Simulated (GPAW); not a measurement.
# AgBr (Fm-3m): the Br K absorption edge, part 3 of 3

What does one-electron theory with a core hole give for the Br K edge of AgBr (Fm-3m)?

GPAW 26.7.0; X-ray absorption from dipole matrix elements to empty bands, plane-wave PAW PBE.

So far. Step 3 (Spectrum without a core hole, Br atom 2): Main maxima below 30 eV (height): 7.2 eV (2.16), 17.6 eV (1.22), 22.4 eV (1.10) and 27.2 eV (1.50). A K edge sees empty p states on the absorber. Step 5 (Spectrum with FCH, Br atom 2): Main maxima below 30 eV (height): 6.6 eV (1.91), 17.2 eV (1.33) and 26.0 eV (1.57). 

The database entry behind the starting cell differs from later determinations by our own check (about 0.6 % short of the room-temperature cell), so it need not match the best structure at ambient conditions.

### 8. Spectrum with FCH, Br atom 2

A test of how far the result depends on this setting.

Changed against the first core-hole run: k-point spacing of the field to 0.6.

File xas.py:

```python
import numpy as np
from ase import Atoms
from ase.parallel import parprint, paropen
from gpaw import GPAW, PW, FermiDirac, Mixer, MixerDif, setup_paths
from gpaw.test import gen
setup_paths.insert(0, '.')
gen('Br', name='fch1s', xcname='PBE', corehole=(1, 0, 1), write_xml=True)
from gpaw.mpi import world
world.barrier()

atoms = Atoms('Ag6Br6',
    cell=[[2.87015, 5.7403, 2.87015],
     [5.7403, -2.87015, -2.87015],
     [-2.87015, 5.7403, -2.87015]],
    scaled_positions=[[0, 0, 0],
     [0.5, 0.33333333, 0.16666667],
     [0, 0.66666667, 0.33333333],
     [0, 0.33333333, 0.66666667],
     [0.5, 0.66666667, 0.83333333],
     [0.5, 0, 0.5],
     [0.75, 0, 0.75],
     [0.25, 0.33333333, 0.91666667],
     [0.75, 0.66666667, 0.08333333],
     [0.75, 0.33333333, 0.41666667],
     [0.25, 0.66666667, 0.58333333],
     [0.25, 0, 0.25]],
    pbc=True)
atoms.calc = calc = GPAW(legacy_gpaw=True, mode=PW(430), xc='PBE', setups={6: 'fch1s'},
    kpts={'size': (2, 2, 2), 'gamma': True}, occupations=FermiDirac(0.02),
    charge=0, mixer=Mixer(0.1, 5, 50), maxiter=150,
    convergence={'density': 0.0001}, txt='scf.txt')
energy = atoms.get_potential_energy() + calc.get_reference_energy()
ef = calc.get_fermi_level()
out = dict(energy=energy, fermi=ef, forces=atoms.get_forces().tolist())
parprint(f'all-electron energy {energy:.4f} eV, Fermi level {ef:.4f} eV')
ev = np.array([[calc.get_eigenvalues(k, s) for k in range(len(calc.get_ibz_k_points()))] for s in range(calc.get_number_of_spins())])
out['homo'], out['lumo'], out['counts'] = ev[ev < ef].max(), ev[ev > ef].min(), sorted(set((ev < ef).sum((0, 2)).tolist()))
out['filled'] = (ev[:, 0] < ef).sum(1).tolist()

from ase.units import Ha
from gpaw.xas import dipole_matrix_elements
nb = int(calc.get_number_of_electrons() / 2) + 171
top, nb = nb, nb + 8 + nb // 12
nscf = calc.fixed_density(kpts={'size': (3, 3, 3), 'gamma': True}, nbands=nb,
    convergence={'bands': top, 'eigenstates': 1e-5}, maxiter=60, txt='nscf.txt')
cell = atoms.cell.array
ops = [cell.T @ U.T @ np.linalg.inv(cell.T) for U in nscf.wfs.kd.symmetry.op_scc]
filled = [72]  # bands filled in the ground state, by spin
E = np.arange(-6, 34, 0.1)
fwhm = np.interp(E, [4, 25], [2.52, 3.5])
Y, X, zero, highest = 0, 0, 1e9, 1e9
for spin in range(nscf.get_number_of_spins()):
    wfs = nscf.wfs
    A = dipole_matrix_elements(wfs.setups[6])
    eps = np.zeros((wfs.kd.nibzkpts, nb))
    d = np.zeros((3, A.shape[1], wfs.kd.nibzkpts, nb), complex)
    for kpt in wfs.kpt_u:
        if kpt.s == spin and 6 in kpt.P_ani:
            eps[kpt.k] = kpt.eps_n * Ha
            d[:, :, kpt.k] = (kpt.weight * wfs.nspins / 2) ** 0.5 * np.inner(A, kpt.P_ani[6])
    world.sum(eps)
    world.sum(d)
    T = np.einsum('amkn,bmkn->abkn', d, d.conj()).real
    T = sum(np.einsum('ai,ijkn,bj->abkn', R, T, R) for R in ops) / len(ops)
    empty = np.ones_like(eps, bool) & (np.arange(nb) >= filled[spin])
    zero, highest = min(zero, eps[empty].min()), min(highest, eps[:, top - 1].min())
    lines = [(eps, T, empty)] if spin == 0 else lines + [(eps, T, empty)]
for eps, T, empty in lines:
    f = np.einsum('aakn->akn', T).reshape(3, -1)
    x = eps.ravel() - zero
    w = np.interp(x, E, fwhm) / 2.35482
    g = np.exp(-0.5 * ((E[:, None] - x) / w) ** 2) / (w * (2 * np.pi) ** 0.5)
    Y = Y + (f * empty.ravel()) @ g.T
    X = X + (f * ~empty.ravel()) @ g.T
out.update(E=E.round(2).tolist(), xas=Y.tolist(), xes=X.tolist(), zero=zero, valid=highest - zero, nk=len(eps), nb=nb)
for i in range(0, len(E), 10):
    parprint(f'{E[i]:7.2f}', *(f'{v:10.3e}' for v in Y[:, i]))
import json
with paropen('out.json', 'w') as f:
    json.dump(out, f)
```

Run with:

```console
$ OMP_NUM_THREADS=1 mpirun -n 4 gpaw python xas.py
```

Numbers of over 12 decimals in the logs are rounded to 6 here.

Log:

```text
Input parameters:
  convergence: {density: 0.0001}
  kpts: {gamma: True,
         size: (2, 2, 2)}
  maxiter: 150
  mixer: {backend: pulay,
          beta: 0.1,
          method: separate,
          nmaxold: 5,
          weight: 50}
  mode: {ecut: 430.0,
         name: pw}
  occupations: {fixmagmom: False,
                name: fermi-dirac,
                width: 0.02}
  setups: {6: fch1s}
  xc: PBE

Initialize ...

[...]
*p    :     0.280072
*d    :     0.000000
--------------------------------

Diagonalizing with gridspacing h=0.050

state   all-electron     PAW
-------------------------------
4s:      -1.228666    -1.229545
4p:      -0.719928    -0.720459
*d:                   -0.136711
*f:                   -0.017087
-------------------------------
all-electron energy -1279523.3176 eV, Fermi level 4.4650 eV
[...]
32.00  6.294e-08  6.185e-08  6.294e-08
  33.00  6.680e-08  6.412e-08  6.680e-08
[key lines of the parts left out:]
Converged after 14 iterations.
Dipole moment: (0.005674, 0.828933, 0.005674) |e|*Ang
Free energy:    -45.115028
Fermi level: 4.46497
```

The job ended after 2.4 min (4 MPI ranks of Arm Neoverse V2, shared host; peak memory 0.38 GiB).

| E (eV) | first run | this run |
| --- | --- | --- |
| -2.0 | 0.00 | 0.00 |
| -1.0 | 0.01 | 0.01 |
| 0.0 | 0.06 | 0.06 |
| 1.0 | 0.28 | 0.28 |
| 2.0 | 0.73 | 0.73 |
| 3.0 | 1.16 | 1.16 |
| 4.0 | 1.24 | 1.24 |
| 5.0 | 1.36 | 1.36 |
| 6.0 | 1.76 | 1.76 |
| 7.0 | 1.88 | 1.88 |
| 8.0 | 1.36 | 1.36 |
| 9.0 | 0.81 | 0.81 |
| 10.0 | 0.59 | 0.59 |
| 11.0 | 0.49 | 0.49 |
| 12.0 | 0.43 | 0.43 |
| 13.0 | 0.48 | 0.48 |
| 14.0 | 0.69 | 0.69 |
| 15.0 | 0.99 | 0.99 |
| 16.0 | 1.23 | 1.23 |
| 17.0 | 1.32 | 1.32 |
| 18.0 | 1.30 | 1.30 |
| 19.0 | 1.21 | 1.22 |
| 20.0 | 1.15 | 1.16 |
| 21.0 | 1.14 | 1.14 |
| 22.0 | 1.15 | 1.15 |
| 23.0 | 1.21 | 1.21 |
| 24.0 | 1.33 | 1.33 |
| 25.0 | 1.48 | 1.49 |
| 26.0 | 1.57 | 1.57 |
| 27.0 | 1.50 | 1.50 |
| 28.0 | 1.32 | 1.32 |
| 29.0 | 1.18 | 1.18 |
| 30.0 | 1.09 | 1.09 |
| 31.0 | 1.02 | 1.02 |
| 32.0 | 1.01 | 1.01 |

Against the first run the r.m.s. difference is 0 %. The highest intensity below 24 eV stays at 6.6 eV.

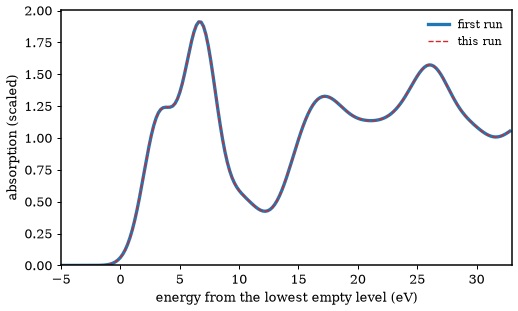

The effect of the change (k-point spacing of the field to 0.6).

The photon energy of the zero moves by -0.01 eV.

### 9. With and without the hole

Both curves are counted from their own zero, so only the shift of weight within the empty states shows.

| E (eV) | no hole | FCH |
| --- | --- | --- |
| -2.0 | 0.00 | 0.00 |
| -1.0 | 0.01 | 0.01 |
| 0.0 | 0.07 | 0.06 |
| 1.0 | 0.29 | 0.28 |
| 2.0 | 0.73 | 0.73 |
| 3.0 | 1.12 | 1.16 |
| 4.0 | 1.17 | 1.24 |
| 5.0 | 1.24 | 1.36 |
| 6.0 | 1.71 | 1.76 |
| 7.0 | 2.15 | 1.88 |
| 8.0 | 1.85 | 1.36 |
| 9.0 | 1.16 | 0.81 |
| 10.0 | 0.76 | 0.59 |
| 11.0 | 0.58 | 0.49 |
| 12.0 | 0.47 | 0.43 |
| 13.0 | 0.46 | 0.48 |
| 14.0 | 0.57 | 0.69 |
| 15.0 | 0.76 | 0.99 |
| 16.0 | 0.98 | 1.23 |
| 17.0 | 1.17 | 1.32 |
| 18.0 | 1.20 | 1.30 |
| 19.0 | 1.03 | 1.21 |
| 20.0 | 0.91 | 1.15 |
| 21.0 | 0.99 | 1.14 |
| 22.0 | 1.09 | 1.15 |
| 23.0 | 1.09 | 1.21 |
| 24.0 | 1.05 | 1.33 |
| 25.0 | 1.13 | 1.48 |
| 26.0 | 1.34 | 1.57 |
| 27.0 | 1.50 | 1.50 |
| 28.0 | 1.42 | 1.32 |
| 29.0 | 1.21 | 1.18 |
| 30.0 | 1.01 | 1.09 |
| 31.0 | 0.88 | 1.02 |
| 32.0 | 0.88 | 1.01 |

With each curve scaled to its own mean, the area from −2 to 6 eV with the hole is 5.7 against 5.4, and the centre of weight from −1 to 20 eV moves by +0.4 eV (first and strongest maxima below 20 eV: 7.2 eV (2.16) and 17.6 eV (1.22) without the hole, 6.6 eV (1.91) and 17.2 eV (1.33) with it); the shape changes all the same, by 17 % r.m.s.

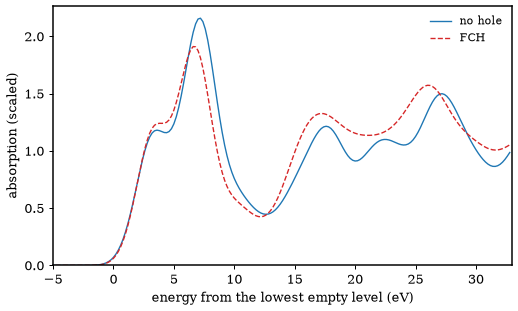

The Br K edge with and without the core hole, each from its own zero; the highest intensity below 24 eV lies at 6.6 eV with the hole.

### 10. What came out

```json
{
  "absorber and edge": "Br K, atom 2 of the ground-state input (counted from 1)",
  "surroundings": "6 Ag at 2.87 Å (octahedral, site symmetry m-3m)",
  "highest intensity below 24 eV": "6.6 eV above the zero, height 1.91"
}
```

**Reading.** The Br K edge of atom 2, with 6 Ag at 2.87 Å (octahedral, site symmetry m-3m), has its highest intensity of the first 24 eV at 6.6 eV above the zero, 1.9 times the mean level of the first 20 eV (Gaussian full width 2.52 eV up to 4 eV, rising linearly to 3.5 eV at 25 eV). With each curve scaled to its own mean, the area from −2 to 6 eV with the hole is 5.7 against 5.4, and the centre of weight from −1 to 20 eV moves by +0.4 eV (first and strongest maxima below 20 eV: 7.2 eV (2.16) and 17.6 eV (1.22) without the hole, 6.6 eV (1.91) and 17.2 eV (1.33) with it); the shape changes all the same, by 17 % r.m.s. Changing the k-point spacing of the field to 0.6 alters the shape by 0 % r.m.s., so this setting is converged. The script folds with a Gaussian, whereas the core hole's own line is a Lorentzian, so the onset is too steep and the first peak too high. The mesh is coarse (0.36 Å⁻¹ between points), so small maxima may be mesh ripples. Lifetime broadening is put in by hand, and intensities beyond about 20 eV depend on it and on the partial waves. The structure is a published determination, not relaxed.

[Banner, clock and machine lines of the logs are left out without a mark of their own.]

[Logs are printed without paths, hosts, clocks, repeated set-up lines and the standing remarks that a program may print on its own settings, such as how far it seeks lower states.]

[Hosts, paths, dates, database ids (printed as entryN), source tags and the programs' standing remarks are cut or masked in the printed files.]

[Lists of maxima count a maximum above −3 eV only where it reaches 4 % of the highest in the window and stands out from its surroundings by 2 % of it (1.5 % where it reaches 55 %); shoulders and weaker maxima are passed over, and of the rest the first, up to two pre-edge ones and the few strongest are named.]
